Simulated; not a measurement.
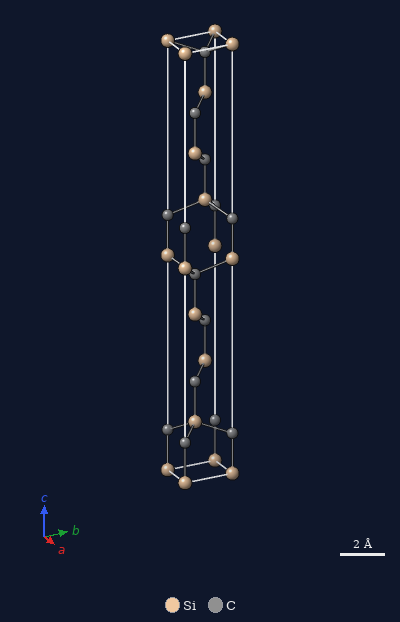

Fig. 1: The structure (ball-and-stick view of the cell of the calculation, seen slightly off an axis).

# Field-gradient calculation, with input and output: SiC

SiC (P6₃mc, 16 atoms in the cell), computed with DFT, PBE, plane waves, PAW, no spin polarisation.

Some settings of this run were made unusual or wrong on purpose.

## The input
```yaml
crystal:
  lattice:
    - [3.079, 0.0, 0.0]
    - [-1.5395, 2.6664922183, 0.0]
    - [0.0, 0.0, 20.146]
  atoms:
    - { symbol: Si, position: [0.3333333333, 0.6666666667, 0.250105764] }
    - { symbol: Si, position: [0.6666666667, 0.3333333333, 0.750105764] }
    - { symbol: Si, position: [0.3333333333, 0.6666666667, 0.6250022523] }
    - { symbol: Si, position: [0.6666666667, 0.3333333333, 0.1250022523] }
    - { symbol: Si, position: [0.0, 0.0, 9.78164e-05] }
    - { symbol: Si, position: [0.0, 0.0, 0.5000978164] }
    - { symbol: Si, position: [0.3333333333, 0.6666666667, 0.8751755882] }
    - { symbol: Si, position: [0.6666666667, 0.3333333333, 0.3751755882] }
    - { symbol: C, position: [0.3333333333, 0.6666666667, 0.9689114644] }
    - { symbol: C, position: [0.6666666667, 0.3333333333, 0.4689114644] }
    - { symbol: C, position: [0.0, 0.0, 0.0938682989] }
    - { symbol: C, position: [0.0, 0.0, 0.5938682989] }
    - { symbol: C, position: [0.3333333333, 0.6666666667, 0.3441204739] }
    - { symbol: C, position: [0.6666666667, 0.3333333333, 0.8441204739] }
    - { symbol: C, position: [0.3333333333, 0.6666666667, 0.7187183419] }
    - { symbol: C, position: [0.6666666667, 0.3333333333, 0.2187183419] }
kpoints:
  mp_grid: { grid: [1, 1, 1] }
scf:
  occupations: { method: fermi_dirac, width: 0.02 }
  max_iter: 75
hamiltonian:
  xc: pbe
  pseudopotentials: { kind: paw, frozen_core: stored }
output:
  forces: true
  stress: true
  populations: true
  efg: {}
```

Run as:
```bash
dft run input.yaml --threads 1 --pin off --max-ram 3072MiB --backend cpu --events-out ev --progress --plain --runs-dir out
```

## Output
```
Engine: dft, x86_64-unknown-linux-gnu
Pseudopotentials: kind: paw
Pseudopotential: Si, paw, valence charge 4, recommended cutoff 420 eV (normal), Si.paw
Pseudopotential: C, paw, valence charge 4, recommended cutoff 420 eV (normal), C.paw
Functional definition: PBE
  parameter kappa = 0.804
  parameter beta = 0.06672455060314922
  exchange = pbe_x(kappa = kappa, mu = beta*pi^2/3)
  correlation = pbe_c(beta = beta)
Crystal: 16 atoms, lattice volume = 165.401 Å³
Basis set: ecut = 420 eV, 3211 PW (Γ), exchange–correlation on 48×48×270 points (8 copies of the dense FFT grid, shifted against one another)
Bands: 48, of which v1, the nominal top of the filled ones, is band 32 counted from 1 (31 counted from 0)
Symmetry: 12 space group operations
Space group: P63mc (ITA 186), of the structure as read, at distance tolerance 5.5e-5 Å
k-points: 1
Non-local potential: Si, projectors of the file, l = 0: 2, l = 1: 2, l = 2: 2
Non-local potential: C, projectors of the file, l = 0: 2, l = 1: 2, l = 2: 1
PAW form: soft (Blöchl's): semilocal exchange-correlation on the pseudo side does not see the compensation charge
PAW one-centre angular grid: Si, 110 points (default); XC on 64 Gauss nodes
PAW one-centre angular grid: C, 110 points (default); XC on 64 Gauss nodes
Initial density: superposition of atomic densities (neutral atoms: chi_scale 0, normalization atom), corrected by the library's trained network
Initial wavefunctions: pseudopotential atomic-orbital guess
Functional: x = pbe(κ = 0.804, μ = 0.2195149727645171), c = pbe(β = 0.06672455060314922)
SCF iter   1: F=—  HF=-7029.332015 eV  |F-HF|=—  |Δ(HF+E_count)|=         —  Δρ=1.03e-1  dr2=1.52e1  ethr=1.77e-3  ⟨swp⟩=8.0  Hψ=266  notcnv=0  defer=2
preconditioner: auto → none  [insulator: Δε(μ)=5.208 eV  Ē_g=11.452 eV  σ=0.020 eV  W_gap=1.00  n_scr=14 (ndim 8)  ℏωp=23.1 eV  f_vac=0.000  D(μ)=0.00/eV (n_scr^D=0)  ε∞_Penn≈5.1]
SCF iter   2: F=—  HF=-7025.181040 eV  |F-HF|=—  |Δ(HF+E_count)|=    4.15e0  Δρ=3.49e-2  dr2=8.90e-1  ethr=1.77e-3  ⟨swp⟩=4.0  Hψ=101  notcnv=0  defer=11
SCF iter   3: F=—  HF=-7025.284629 eV  |F-HF|=—  |Δ(HF+E_count)|=   1.04e-1  Δρ=1.34e-2  dr2=1.30e-1  ethr=1.39e-3  ⟨swp⟩=2.0  Hψ=42  notcnv=0  defer=11
SCF iter   4: F=—  HF=-7025.334369 eV  |F-HF|=—  |Δ(HF+E_count)|=   4.97e-2  Δρ=8.87e-4  dr2=1.53e-3  ethr=2.03e-4  ⟨swp⟩=3.0  Hψ=74  notcnv=0  defer=11
SCF iter   5: F=—  HF=-7025.334623 eV  |F-HF|=—  |Δ(HF+E_count)|=   2.54e-4  Δρ=4.04e-4  dr2=6.72e-4  ethr=2.38e-6  ⟨swp⟩=2.0  Hψ=69  notcnv=0  defer=11
SCF iter   6: F=—  HF=-7025.334518 eV  |F-HF|=—  |Δ(HF+E_count)|=   1.05e-4  Δρ=9.90e-5  dr2=1.54e-5  ethr=1.05e-6  ⟨swp⟩=2.0  Hψ=61  notcnv=0  defer=11
SCF iter   7: F=—  HF=-7025.334462 eV  |F-HF|=—  |Δ(HF+E_count)|=   5.63e-5  Δρ=3.19e-5  dr2=8.70e-7  ethr=2.41e-8  ⟨swp⟩=2.0  Hψ=75  notcnv=0  defer=11
SCF iter   8: F=—  HF=-7025.334462 eV  |F-HF|=—  |Δ(HF+E_count)|=   8.16e-7  Δρ=1.03e-5  dr2=1.29e-7  ethr=1.56e-10  ⟨swp⟩=17.0  Hψ=324  notcnv=0
SCF iter   9: F=-7025.334462 eV  HF=-7025.334462 eV  |F-HF|=4.68e-10  |Δ(HF+E_count)|=   5.02e-8  Δρ=1.23e-6  dr2=2.15e-9  ethr=1.56e-10  ⟨swp⟩=4.0  Hψ=143  notcnv=0
SCF 1 converged in 9 iterations: F = -7025.334462 eV  dr2 = 2.15e-9
  greatest PAW one-centre occupation: 0.637 electrons in one spin orbital (limit 2), on the C atom at site 13 (counted from 0), in its partial waves of l = 1
```

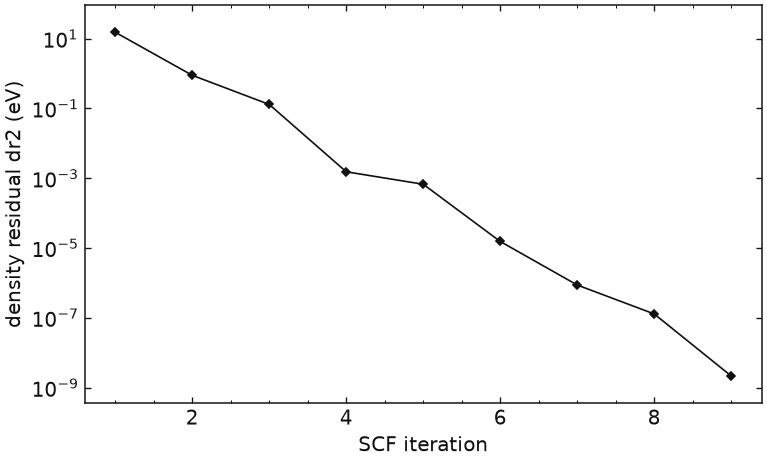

Fig. 2: Convergence of the self-consistent field: density residual dr2 against the SCF iteration. The residual falls at every step.

```
SCF converged after 9 iterations
Free energy (F): -7025.334462 eV
Harris-Foulkes:  -7025.334462 eV  (|F-HF|=4.68e-10)
Internal energy: -7025.334462 eV  (E = F + TS)
E sigma→0 (E₀):  -7025.334462 eV
Fermi energy:    13.017028 eV
--- Per-component energies (eV) ---
  E_band       = 355.056789
  E_kinetic    = 1241.951734
  E_local      = -925.484724  (includes V_loc(G=0)·N_el)
  E_nonlocal   = 372.823389
  E_hartree    = 316.129183
  E_xc         = -847.453570
  E_vxc        = -879.949324  (∫ρ·V_xc dr)
  E_paw        = -4905.241859  (= ΣΔE_a)
  E_vpaw       = -86.542489  (= ΣTr[D̂ρ^β])
  E_aug_tail   = 0.000140  (compensation charges beyond the density's cutoff)
  E_ewald      = -2278.058755
  E_smearing   = -0.000000  (= −TS)
  E_closure    = 0.000000  (closes the sum)
  Σ components = -7025.334462   (vs F -7025.334462, Δ=0.00e0)
--- Forces (eV/Å), atoms counted from 1 ---
  atom   1  Si     0.00000000    -0.00000000    -2.13983146
  atom   2  Si    -0.00000000     0.00000000    -2.13983146
  atom   3  Si     0.00000000     0.00000000    -2.07527856
  atom   4  Si     0.00000000    -0.00000000    -2.07527856
  atom   5  Si     0.00000000     0.00000000    -2.10197047
  atom   6  Si     0.00000000    -0.00000000    -2.10197047
  atom   7  Si    -0.00000000     0.00000000    -1.97030799
  atom   8  Si    -0.00000000     0.00000000    -1.97030799
  atom   9  C      0.00000000     0.00000000     2.10511689
  atom  10  C      0.00000000    -0.00000000     2.10511689
  atom  11  C      0.00000000     0.00000000     2.07822623
  atom  12  C      0.00000000    -0.00000000     2.07822623
  atom  13  C      0.00000000    -0.00000000     2.12013918
  atom  14  C      0.00000000     0.00000000     2.12013918
  atom  15  C      0.00000000     0.00000000     1.98401436
  atom  16  C     -0.00000000    -0.00000000     1.98401436
  max |Σ_I F_I| component: 2.16e-4 eV/Å
--- Stress (GPa, compression-positive) ---
       28.083753      -0.000000      -0.000000
       -0.000000      28.083753       0.000000
       -0.000000       0.000000      26.266488
  P = ⅓ Tr σ = 27.4780 GPa (274.780 kbar)
--- PAW observables at the nuclei: V_zz in 10²¹ V/m², potentials from the cell's mean, atoms counted from 1 ---
  atom   1  Si V_zz =    +0.015932   η = 0.0000   by run symmetry: allowed
            electrostatic potential = -1360.367670 V   contact ρ = none
  atom   2  Si V_zz =    +0.015932   η = 0.0000   by run symmetry: allowed
            electrostatic potential = -1360.367670 V   contact ρ = none
  atom   3  Si V_zz =    +0.438570   η = 0.0000   by run symmetry: allowed
            electrostatic potential = -1360.468951 V   contact ρ = none
  atom   4  Si V_zz =    +0.438570   η = 0.0000   by run symmetry: allowed
            electrostatic potential = -1360.468951 V   contact ρ = none
  atom   5  Si V_zz =    +0.425425   η = 0.0000   by run symmetry: allowed
            electrostatic potential = -1360.465402 V   contact ρ = none
  atom   6  Si V_zz =    +0.425425   η = 0.0000   by run symmetry: allowed
            electrostatic potential = -1360.465402 V   contact ρ = none
  atom   7  Si V_zz =    +0.211111   η = 0.0000   by run symmetry: allowed
            electrostatic potential = -1360.436609 V   contact ρ = none
  atom   8  Si V_zz =    +0.211111   η = 0.0000   by run symmetry: allowed
            electrostatic potential = -1360.436609 V   contact ρ = none
  atom   9  C  V_zz =    +8.470551   η = 0.0000   by run symmetry: allowed
            electrostatic potential = -420.884973 V   contact ρ = none
  atom  10  C  V_zz =    +8.470551   η = 0.0000   by run symmetry: allowed
            electrostatic potential = -420.884973 V   contact ρ = none
  atom  11  C  V_zz =    +8.473769   η = 0.0000   by run symmetry: allowed
            electrostatic potential = -420.885246 V   contact ρ = none
  atom  12  C  V_zz =    +8.473769   η = 0.0000   by run symmetry: allowed
            electrostatic potential = -420.885246 V   contact ρ = none
  atom  13  C  V_zz =    +8.594826   η = 0.0000   by run symmetry: allowed
            electrostatic potential = -420.991491 V   contact ρ = none
  atom  14  C  V_zz =    +8.594826   η = 0.0000   by run symmetry: allowed
            electrostatic potential = -420.991491 V   contact ρ = none
  atom  15  C  V_zz =    +8.505562   η = 0.0000   by run symmetry: allowed
            electrostatic potential = -420.878375 V   contact ρ = none
  atom  16  C  V_zz =    +8.505562   η = 0.0000   by run symmetry: allowed
            electrostatic potential = -420.878375 V   contact ρ = none
--- Band table (eV) ---
  k-point 0: bands = ["-5.3178", "-5.0120", "-4.9950", "-4.0905", "-4.0662", "-2.6513", "-2.6241", "-1.4602", "1.2891", "2.9669", "2.9946", "5.8763", "5.9012", "8.8819", "8.9032", "9.4226", "9.4226", "9.5287", "9.5287", "9.6150", "9.6150", "9.9337", "9.9337", "10.0161", "10.0161", "10.4284", "10.4284", "10.5213", "10.5213", "10.5439", "10.7283", "10.7283", "15.2931", "15.3489", "15.6701", "15.9127", "16.1512", "16.5424", "16.6720", "16.7157", "16.7157", "16.7660", "16.7660", "16.8510", "17.1230", "17.2727", "17.2727", "17.3113"]
--- Löwdin populations: 16 sites ---
  site symbol       q [e]
     0     Si      2.4107
     1     Si      2.4107
     2     Si      2.4208
     3     Si      2.4208
     4     Si      2.4208
     5     Si      2.4208
     6     Si      2.4008
     7     Si      2.4008
     8      C      5.3704
     9      C      5.3704
    10      C      5.3733
    11      C      5.3733
    12      C      5.3970
    13      C      5.3970
    14      C      5.3784
    15      C      5.3784
  spilling = 0.025867 (of n_electrons = 64.000000)
```

## File populations.tsv
```
# site	symbol	l	j	q
# orbitals = lowdin
# n_electrons = 64.000000
# spilling = 0.025867
0	Si	0_3S	-	1.002359
0	Si	1_3P	-	1.408300
1	Si	0_3S	-	1.002359
1	Si	1_3P	-	1.408300
2	Si	0_3S	-	1.008524
2	Si	1_3P	-	1.412252
3	Si	0_3S	-	1.008524
3	Si	1_3P	-	1.412252
4	Si	0_3S	-	1.008318
4	Si	1_3P	-	1.412473
5	Si	0_3S	-	1.008318
5	Si	1_3P	-	1.412473
6	Si	0_3S	-	1.011047
6	Si	1_3P	-	1.389753
7	Si	0_3S	-	1.011047
7	Si	1_3P	-	1.389753
8	C	0_2S	-	0.921030
8	C	1_2P	-	4.449397
9	C	0_2S	-	0.921030
9	C	1_2P	-	4.449397
10	C	0_2S	-	0.921791
10	C	1_2P	-	4.451544
11	C	0_2S	-	0.921791
11	C	1_2P	-	4.451544
12	C	0_2S	-	0.923821
12	C	1_2P	-	4.473196
13	C	0_2S	-	0.923821
13	C	1_2P	-	4.473196
14	C	0_2S	-	0.919334
14	C	1_2P	-	4.459104
15	C	0_2S	-	0.919334
15	C	1_2P	-	4.459104
```

## Outcome

```tsv
quantity	value
outcome	converged
space group (tolerance 0.01 Å)	P6₃mc (186)
electrons treated	64
free energy	−7025.3345 eV
Fermi energy	13.017 eV
gap on the k-point mesh	4.56 eV
pressure	27.48 GPa
field gradient V_zz (10²¹ V/m²)	Si 0.0159, Si 0.0159, Si 0.44, Si 0.44, Si 0.43, Si 0.43, Si 0.21, Si 0.21 (the first 8 of 16 sites)
largest force (length of the vector), held atoms and coordinates included	2.140 eV/Å
hardware	1 thread of AMD EPYC (Zen 4), 64 GiB of memory available, shared host
wall time	0.89 s
peak memory	0.38 GiB
```

## What went wrong

The input was spoiled on purpose: one k-point for a small cell (`kpoints.mp_grid.grid`). One point cannot sample the zone of a small cell. The run converged all the same; its numbers are those of the faulty input and shouldn't be used.
